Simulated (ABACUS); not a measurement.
Rh: band-structure run (part 1 of 2)

Rh (Fm-3m, 1 atom in the cell), computed with Kohn-Sham DFT of a periodic cell, MS2, SG15 ONCV 1.2 PBE, no spin polarisation (ABACUS 3.10.1).

The structure derives from an entry of the Crystallography Open Database.

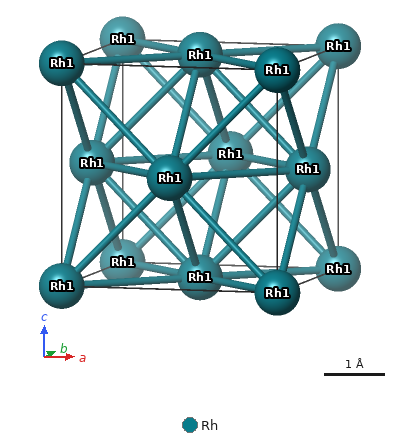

Fig. 1: The structure (ball-and-stick view of the cell 4 times as large as that of the calculation, set on its symmetry axes, seen slightly off an axis; atoms are numbered from 1 in the order of the input). Near neighbours in the crystal (not all of them lie inside the picture): Rh has 12 Rh at 2.68 Å.

**Input**
```
INPUT_PARAMETERS
suffix              Rh
calculation         scf
basis_type          pw
pseudo_dir          ./
latname             fcc
symmetry            1
dft_functional      MGGA_X_MS2+GGA_C_REGTPSS
ecutwfc             103
pseudo_rcut         10
nspin               1
nbands              19
ks_solver           dav
smearing_method     fd
smearing_sigma      0.00367493
scf_thr             1e-08
scf_nmax            100
mixing_type         broyden
mixing_beta         0.7
cal_force           1
cal_stress          1
mixing_tau          1
out_chg             1
kpar                4
```

**File STRU**
```
ATOMIC_SPECIES
Rh 102.9055 Rh_ONCV_PBE-1.2.upf

LATTICE_CONSTANT
7.1728334512

ATOMIC_POSITIONS
Direct

Rh
0.0
1
0.0000000000 0.0000000000 0.0000000000 1 1 1
```

**File KPT**
```
K_POINTS
0
Gamma
8 8 8 0 0 0
```

Run as:
```bash
OMP_NUM_THREADS=1 mpirun -np 4 abacus > log
```

**Output**
```
ABACUS v3.10.1

               Atomic-orbital Based Ab-initio Computation at UStc

 ------------------------------------------------------------------------------------

 READING GENERAL INFORMATION
                           global_out_dir = OUT.Rh/
                           global_in_card = INPUT
                               pseudo_dir = ./
                              orbital_dir =
                                    DSIZE = 4
                                    GSIZE = 1

 READING UNITCELL INFORMATION
                                    ntype = 1
                  lattice constant (Bohr) = 7.17283
              lattice constant (Angstrom) = 3.7957

 READING ATOM TYPE 1
                               atom label = Rh
                      L=0, number of zeta = 1
                      L=1, number of zeta = 1
                      L=2, number of zeta = 1
             number of atom for this type = 1

                        TOTAL ATOM NUMBER = 1
DIRECT COORDINATES
    atom                   x                   y                   z     mag                  vx                  vy                  vz
taud_Rh1            0.0000000000        0.0000000000        0.0000000000  0.0000        0.0000000000        0.0000000000        0.0000000000

                          Volume (Bohr^3) = 92.2597
                             Volume (A^3) = 13.6715

 Lattice vectors: (Cartesian coordinate: in unit of a_0)
                 -0.5                  +0                +0.5
                   +0                +0.5                +0.5
                 -0.5                +0.5                  +0
 Reciprocal vectors: (Cartesian coordinate: in unit of 2 pi/a_0)
                   -1                  -1                  +1
                   +1                  +1                  +1
                   -1                  +1                  -1
 The esolver type has been set to : ksdft_pw

                PAO radial cut off (Bohr) = 10

 Read in pseudopotential file is Rh_ONCV_PBE-1.2.upf
                     pseudopotential type = NC
          exchange-correlation functional = PBE
                 nonlocal core correction = 0
                        valence electrons = 17
                                     lmax = 2
                           number of zeta = 0
                     number of projectors = 6
                           L of projector = 0
                           L of projector = 0
                           L of projector = 1
                           L of projector = 1
                           L of projector = 2
                           L of projector = 2
 XC functional updated to : MGGA_X_MS2+GGA_C_REGTPSS
          exchange-correlation functional = MGGA_X_MS2+GGA_C_REGTPSS
     initial pseudo atomic orbital number = 0

 SETUP THE ELECTRONS NUMBER
            electron number of element Rh = 17
      total electron number of element Rh = 17
            AUTOSET number of electrons:  = 17
                           occupied bands = 9
                                   NBANDS = 19
                                   NLOCAL = 9

%%%%%%%%%%%%%%%%%%%%%%%%%%%%%%%%%%%%%%%%%%%%%%%%%%%%%%%%%%%%%%%%%%%%%%%%%%%%%%%%%%%%%%%%%%%%%%%%%%%%%%%%%%
 Warning: the number of valence electrons in pseudopotential > 9 for Rh: [Kr] 4d8 5s1
 Pseudopotentials with additional electrons can yield (more) accurate outcomes, but may be less efficient.
 If you're confident that your chosen pseudopotential is appropriate, you can safely ignore this warning.
%%%%%%%%%%%%%%%%%%%%%%%%%%%%%%%%%%%%%%%%%%%%%%%%%%%%%%%%%%%%%%%%%%%%%%%%%%%%%%%%%%%%%%%%%%%%%%%%%%%%%%%%%%

 SETUP THE PLANE WAVE BASIS
 energy cutoff for charge/potential (unit:Ry) = 412
            fft grid for charge/potential = [ 36, 36, 36 ]
                        fft grid division = [ 1, 1, 1 ]
        big fft grid for charge/potential = [ 36, 36, 36 ]
                                     nbxx = 46656
                                     nrxx = 46656

 SETUP PLANE WAVES FOR CHARGE/POTENTIAL
                    number of plane waves = 13107
                         number of sticks = 745

 PARALLEL PW FOR CHARGE/POTENTIAL
     PROC   COLUMNS(POT)             PW
        1            745          13107
 --------------- sum -------------------
        1            745          13107
                            number of |g| = 181
                                  max |g| = 536
                                  min |g| = 0

----------- Double Check Mixing Parameters Begin ------------
mixing_type: broyden
mixing_beta: 0.7
mixing_gg0: 1
mixing_gg0_min: 0.1
mixing_ndim: 8
----------- Double Check Mixing Parameters End ------------

 LATTICE VECTORS: (CARTESIAN COORDINATE: IN UNIT OF A0)
                 -0.5                  +0                +0.5
                   +0                +0.5                +0.5
                 -0.5                +0.5                  +0
                       right hand lattice = 1
                                   NORM_A = 0.707107
                                   NORM_B = 0.707107
                                   NORM_C = 0.707107
                           ALPHA (DEGREE) = 60
                           BETA  (DEGREE) = 60
                           GAMMA (DEGREE) = 60

 The lattice vectors have been changed (STRU_SIMPLE.cif)

(for optimal symmetric configuration:)
                             BRAVAIS TYPE = 3
                     BRAVAIS LATTICE NAME = 03. Cubic F (face-centered)
                                    ibrav = 3
                                    IBRAV = 3
                                  BRAVAIS = FACE CENTERED CUBIC
                       LATTICE CONSTANT A = 1
Original cell was already a primitive cell.
                        ROTATION MATRICES = 48
              PURE POINT GROUP OPERATIONS = 48
                   SPACE GROUP OPERATIONS = 48
                              POINT GROUP = O_h
               POINT GROUP IN SPACE GROUP = O_h

 SETUP K-POINTS
                                    nspin = 1
                   Input type of k points = Monkhorst-Pack(Gamma)
                                   nkstot = 512
                       right hand lattice = 1
(for reciprocal lattice: )
                             BRAVAIS TYPE = 2
                     BRAVAIS LATTICE NAME = 02. Cubic I (body-centered)
                                    ibrav = 2
                       right hand lattice = 1
(for k-lattice: )
                             BRAVAIS TYPE = 2
                     BRAVAIS LATTICE NAME = 02. Cubic I (body-centered)
                                    ibrav = 2
                       right hand lattice = 1
                        ROTATION MATRICES = 48
                               nkstot_ibz = 29
K-POINTS REDUCTION ACCORDING TO SYMMETRY
     IBZ    DIRECT_X    DIRECT_Y    DIRECT_Z  WEIGHT  ibz2bz
       1  0.00000000  0.00000000  0.00000000  0.0020       0
       2  0.12500000  0.12500000  0.12500000  0.0156       1
       3  0.25000000  0.25000000  0.25000000  0.0156       2
       4  0.37500000  0.37500000  0.37500000  0.0156       3
       5  0.50000000  0.50000000  0.50000000  0.0078       4
       6  0.12500000  0.12500000  0.00000000  0.0117       9
       7  0.25000000  0.25000000  0.12500000  0.0469      10
       8  0.37500000  0.37500000  0.25000000  0.0469      11
       9  0.50000000  0.50000000  0.37500000  0.0469      12
      10  0.50000000  0.37500000  0.37500000  0.0469      13
      11  0.37500000  0.25000000  0.25000000  0.0469      14
      12  0.12500000  0.12500000  0.25000000  0.0234      15
      13  0.25000000  0.25000000  0.00000000  0.0117      18
      14  0.37500000  0.37500000  0.12500000  0.0469      19
      15  0.50000000  0.50000000  0.25000000  0.0469      20
      16 -0.37500000  0.37500000  0.37500000  0.0469      21
      17  0.50000000  0.25000000  0.25000000  0.0234      22
      18  0.37500000  0.37500000  0.00000000  0.0117      27
      19  0.50000000  0.50000000  0.12500000  0.0469      28
      20 -0.25000000  0.37500000  0.37500000  0.0234      29
      21  0.50000000  0.50000000  0.00000000  0.0059      36
      22  0.37500000  0.25000000  0.12500000  0.0469      83
      23  0.50000000  0.37500000  0.25000000  0.0938      84
      24  0.50000000  0.37500000 -0.37500000  0.0469      85
      25  0.50000000  0.37500000  0.12500000  0.0469      92
      26  0.50000000  0.37500000 -0.25000000  0.0938      93
      27 -0.37500000  0.37500000  0.25000000  0.0469      94
      28 -0.12500000  0.50000000  0.37500000  0.0234     101
      29  0.50000000  0.25000000 -0.25000000  0.0117     166

                               nkstot now = 29
[... K-POINTS DIRECT COORDINATES: 29 rows ...]

           k-point number in this process = 8
       minimum distributed K point number = 7
[... stars of the k points ...]

[... K-POINTS CARTESIAN COORDINATES: 8 rows ...]

[... K-POINTS DIRECT COORDINATES: 8 rows ...]

 SETUP PLANE WAVES FOR WAVE FUNCTIONS
     energy cutoff for wavefunc (unit:Ry) = 103
              fft grid for wave functions = [ 36, 36, 36 ]
                    number of plane waves = 2085
                         number of sticks = 211

 PARALLEL PW FOR WAVE FUNCTIONS
     PROC   COLUMNS(POT)             PW
        1            211           2085
 --------------- sum -------------------
        1            211           2085

 SETUP NONLOCAL PSEUDOPOTENTIALS IN PLANE WAVE BASIS
 Rh non-local projectors:
 projector 1 L=0
 projector 2 L=0
 projector 3 L=1
 projector 4 L=1
 projector 5 L=2
 projector 6 L=2
      TOTAL NUMBER OF NONLOCAL PROJECTORS = 18

 Init Non-Local PseudoPotential table :
 Init Non-Local-Pseudopotential done.

                                     npwx = 1639

 -------------------------------------------
 SELF-CONSISTENT
 -------------------------------------------
                                 init_chg = atomic

 PW ALGORITHM --------------- ION=   1  ELEC=   1--------------------------------
 Notice: Threshold on eigenvalues was too large.
 hsover_error=0.17 > DRHO=0.0511828
 Origin diag ethr = 0.01
 New diag ethr = 0.000301075

 Density error is 0.0437762070464
                          Error Threshold = 0.000301075274251
----------------------------------------------------------
     Energy           Rydberg                 eV
----------------------------------------------------------
 E_KohnSham     -215.1442968136      -2927.1883288687
 E_Harris       -216.6064720467      -2947.0822435129
 E_Fermi        1.9459879244         26.4765240110
----------------------------------------------------------

 PW ALGORITHM --------------- ION=   1  ELEC=   2--------------------------------

 Density error is 0.00141783677295
                          Error Threshold = 0.000257507100273
----------------------------------------------------------
     Energy           Rydberg                 eV
----------------------------------------------------------
 E_KohnSham     -215.2584333412      -2928.7412359938
 E_Harris       -215.0608086777      -2926.0524145050
 E_Fermi        1.9009914535         25.8643156173
----------------------------------------------------------

 PW ALGORITHM --------------- ION=   1  ELEC=   3--------------------------------

 Density error is 0.000899459096206
                          Error Threshold = 8.34021631146e-06
----------------------------------------------------------
     Energy           Rydberg                 eV
----------------------------------------------------------
 E_KohnSham     -215.2101524274      -2928.0843404609
 E_Harris       -215.4083272542      -2930.7806473053
 E_Fermi        1.9095378273         25.9805949977
----------------------------------------------------------

 PW ALGORITHM --------------- ION=   1  ELEC=   4--------------------------------

 Density error is 0.000169641972204
                          Error Threshold = 5.29093586003e-06
----------------------------------------------------------
     Energy           Rydberg                 eV
```
